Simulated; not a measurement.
# CdS (P6_3mc):V_Cd, thermodynamic levels from a 72-atom cell, part 2 of 2

Charge states of V_Cd in CdS (P6_3mc), set against the band edges. Model: a cell of 72 host atoms with 1 Cd taken out.

Place-levels on r2SCAN runs: charge-transition levels and formation energies with image-charge correction and potential alignment at the atomic sites; PAW set soft_1.

So far: Starting point; Charge states; Placing the levels, r2SCAN.

### Step 3. Placing the levels, r2SCAN (continued)

Levels between the charges placed, in eV above the valence top:

```csv
,gap (eV),(+1/0),(0/−1),(−1/−2)
r2SCAN,1.63,0.00,0.19,0.59
```

Corrections by state:

```csv
charge,moment (μB),image terms and alignment (eV),band filling (eV),ε used,"over the lowest of its charge, as the program ranks them, band filling apart (eV)"
+1,3.0,-0.183,-0.211,"principal values (9.82, 9.82, 10.49)",0.000
0,2.0,0.000,-,-,0.000
−1,1.0,0.421,-,"principal values (9.82, 9.82, 10.49)",0.000
−2,0.0,1.103,-,"principal values (9.82, 9.82, 10.49)",0.000
+1,1.0,-0.189,-,"principal values (9.82, 9.82, 10.49)",0.032
0,0.0,0.000,-,-,0.072
```

The charged structures listed were also run neutral, and place-levels reads from each pair, by the potential or the spins, how wide the charge is by which they differ; that can be the carrier of either run.

```csv
charge,rms radius (Å),spread where it is widest against the cell (Å),wide from (Å),reading
+1,3.8,2.98,2.34,wide
−1,4.0,2.61,1.87,wide
−2,5.1,2.91,1.87,wide
```

The neutral runs of these pairs need not share the spin of the lowest neutral state, and very wide values only mean spread over the cell.

From the program's caveats on the states, each cut to its opening words:

- charge +1 (3 μB): it parts from the run at its places by a charge that spreads by about 3 Å along one vector (2.3 Å or more is wide), by its potential at epsilon [6.29, 6.29, [...]
- charge +1 (3 μB): a band-filling correction moves a carrier to the host's band edge, which changes its energy by -0.211 eV
- charge +1 (3 μB): its moments are held at its close (magnetization.spin_locking), by a field of 0.016 eV a Bohr magneton, and its energy and levels are of the state that this [...]
- charge +1 (3 μB), 0 (2 μB), −1 (1 μB), +1 (1 μB): flagged: stability check not made
- charge 0 (2 μB): its displacements don't fall off away from the defect: farther atoms stand 0.015 Å off the host's places
- charge −1 (1 μB): it parts from the run at its places by a charge that spreads by about 2.6 Å along one vector (1.9 Å or more is wide), by the spins about the atoms, where the [...]
- charge −2: it parts from the run at its places by a charge that spreads by about 2.9 Å along one vector (1.9 Å or more is wide), by its potential at epsilon [6.29, 6.29, [...]
- charge +1 (1 μB): it parts from the run at its places by a charge that spreads by about 3.2 Å along one vector (2.3 Å or more is wide), by its potential at epsilon [6.29, 6.29, [...]
- charge +1 (1 μB): its moments are held at its close (magnetization.spin_locking), by a field of 0.048 eV a Bohr magneton, and its energy and levels are of the state that this [...]
- charge 0: its displacements don't fall off away from the defect: farther atoms stand 0.016 Å off the host's places

The host's formation energy from the elements is -0.809 eV per atom; it sets how far the chemical potentials can move.

Limit set by the element alone; other compounds of these elements are not counted. Chemical potentials from the elements' reference states: Cd 0.00 eV, S -1.62 eV. Formation energy by charge state (Cd-rich; gap 1.63 eV):

```csv
charge,at valence top (eV),at conduction bottom (eV),correction included (eV)
+1,4.66,6.29,-0.39
0,4.66,4.66,0.00
−1,4.86,3.23,0.42
−2,5.45,2.19,1.10
```

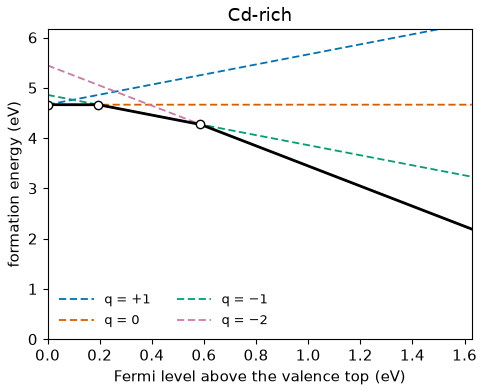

Formation energy against Fermi level; the thick line follows the lowest charge state and circles mark the transition levels.

Limit set by the element alone; other compounds of these elements are not counted. Chemical potentials from the elements' reference states: S 0.00 eV, Cd -1.62 eV. Formation energies (S-rich), with the Fermi level at the valence top and at the conduction bottom (gap 1.63 eV):

```csv
charge,at valence top (eV),at conduction bottom (eV),correction included (eV)
+1,3.05,4.67,-0.39
0,3.05,3.05,0.00
−1,3.24,1.61,0.42
−2,3.83,0.57,1.10
```

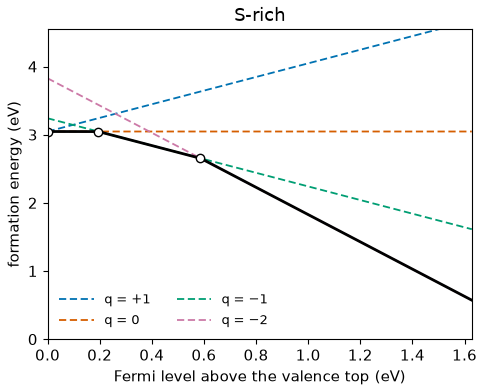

Formation energy against Fermi level; the thick line follows the lowest charge state and circles mark the transition levels.

The charge transition levels (eV, zero at the valence-band top of the host):

```csv
,conduction bottom,valence top
V_Cd,1.63,0.00
```

```csv
,level,energy (eV)
V_Cd,(+1/0),0.00
V_Cd,(0/−1),0.19
V_Cd,(−1/−2),0.59
```

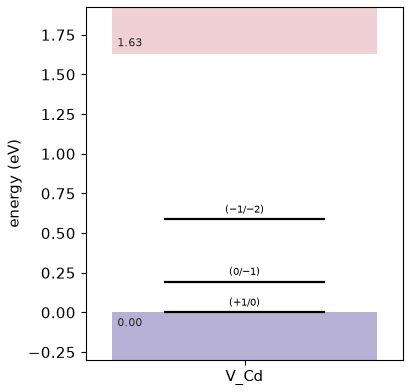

Charge transition levels. Shaded: valence and conduction bands.

### Step 4. Summary of results

* gap of the host: 1.63 eV (r2SCAN)
* level (plus 1/0): 0.00 eV above the valence top (-0.21 eV above the valence top without the band-filling term)
* level (0/minus 1): 0.19 eV above the valence top
* level (minus 1/minus 2): 0.59 eV above the valence top
* lowest of the charges placed, just above the valence top (0.02 eV): 0
* lowest of the charges placed, just below the conduction bottom (0.02 eV): −2
* lowest formation energy at mid-gap of the charges run, Cd-rich: 3.82 eV
* lowest formation energy at mid-gap of the charges run, S-rich: 2.20 eV

In words: Of the charges placed (−2, −1, 0 and +1), the lowest changes at 0.19 eV (0/−1) and 0.59 eV (−1/−2) above the valence top, in a gap of 1.63 eV. (0/−1) and (−1/−2) lie nearer to a band edge than the share of the finite-size correction in them (0.42 and 0.68 eV), and that correction holds for a localised charge alone. Charges below −2 were not placed, so these runs say nothing of levels that involve them. States placed: +1 at 3 μB and 1 μB; 0 at 2 μB and 0 μB; −1 at 1 μB; −2 at 0 μB. Other spin states or structures, where not listed, weren't placed. The program finds carriers beyond a band edge of the host and adds a band-filling term at charge +1 (-0.21 eV); steps to such a charge show no bound level, and a defect level inside a band would be read the same way. What this leaves open: r2SCAN makes the gap too small and tends to spread out bound carriers; spin–orbit coupling, which can matter with heavy atoms, is left out; force components of up to 0.11 eV/Å remain in a run at the final settings.

Wall times in the study that this comes from, which may hold more runs than are used here, on shared hosts:

| run | level | formula | atoms | charge | k-mesh | cutoff | hardware | runs | wall time |
| --- | --- | --- | --- | --- | --- | --- | --- | --- | --- |
| relaxation of atoms | r2SCAN | Cd35S36 | 71 | -2 | 1×1×1 | 500 eV | 1 × NVIDIA H100 80GB HBM3 with 6 threads of AMD EPYC 7R13 (Zen 3) | 1 | 21 s |
| relaxation of atoms | r2SCAN, spin-polarised | Cd35S36 | 71 | -1 | 1×1×1 | 500 eV | 1 × NVIDIA H100 80GB HBM3 with 6 threads of AMD EPYC 7R13 (Zen 3) | 1 | 44 s |
| relaxation of atoms | r2SCAN | Cd35S36 | 71 | 0 | 1×1×1 | 500 eV | 1 × NVIDIA H100 80GB HBM3 with 6 threads of AMD EPYC 7R13 (Zen 3) | 1 | 23 s |
| relaxation of atoms | r2SCAN, spin-polarised | Cd35S36 | 71 | 0 | 1×1×1 | 500 eV | 1 × NVIDIA H100 80GB HBM3 with 6 threads of AMD EPYC 7R13 (Zen 3) | 1 | 45 s |
| relaxation of atoms | r2SCAN, spin-polarised | Cd35S36 | 71 | +1 | 1×1×1 | 500 eV | 1 × NVIDIA H100 80GB HBM3 with 6 threads of AMD EPYC 7R13 (Zen 3) | 2 | 32 to 54 s each |
| relaxation of atoms and bands | r2SCAN | CdS | 4 | 0 | 3×3×2 | 500 eV | 6 threads of AMD EPYC 7R13 (Zen 3) | 1 | 8.3 s |
| SCF, from a saved state | r2SCAN | Cd35S36 | 71 | -2 | 2×2×2 | 500 eV | 1 × NVIDIA H100 80GB HBM3 with 6 threads of AMD EPYC 7R13 (Zen 3) | 1 | 19 s |
| SCF, from a saved state | r2SCAN | Cd35S36 | 71 | 0 | 2×2×2 | 500 eV | 1 × NVIDIA H100 80GB HBM3 with 6 threads of AMD EPYC 7R13 (Zen 3) | 5 | 10 to 22 s each |
| SCF and fields at the nuclei, from a saved state | r2SCAN, spin-polarised | Cd35S36 | 71 | -1 | 2×2×2 | 500 eV | 1 × NVIDIA H100 80GB HBM3 with 6 threads of AMD EPYC 7R13 (Zen 3) | 1 | 58 s |
| SCF and fields at the nuclei, from a saved state | r2SCAN, spin-polarised | Cd35S36 | 71 | 0 | 2×2×2 | 500 eV | 1 × NVIDIA H100 80GB HBM3 with 6 threads of AMD EPYC 7R13 (Zen 3) | 1 | 51 s |
| SCF and fields at the nuclei, from a saved state | r2SCAN, spin-polarised | Cd35S36 | 71 | +1 | 2×2×2 | 500 eV | 1 × NVIDIA H100 80GB HBM3 with 6 threads of AMD EPYC 7R13 (Zen 3) | 2 | 41 to 58 s each |
| SCF and bands | r2SCAN | CdS | 4 | 0 | 6×6×4 | 500 eV | 6 threads of AMD EPYC 7R13 (Zen 3) | 1 | 6.8 s |
| place-levels (post-processing) | r2SCAN | Cd35S36 | 71 | 0 | – | – | 6 threads of AMD EPYC 7R13 (Zen 3) | 1 | 0.62 s |

Each time is that of one step. Some steps read the files of earlier runs, which need not all be listed here.

[Logs are printed without paths, hosts, clocks, repeated set-up lines and the standing remarks that a program may print on its own settings, such as how far it seeks lower states.]

[Hosts, paths, dates, database ids (printed as entryN), source tags and the programs' standing remarks are cut or masked in the printed files.]

[Where a table of states has a column of steps, it counts the stored structures, which are thinned; the runs took as many ionic steps or more.]

[A defect's name tells the site on which it was built; relaxed atoms can leave that site.]

[For some hosts the program warned that the k-mesh of the response run may be too coarse for force constants and the static dielectric constant; such warnings are not shown here.]
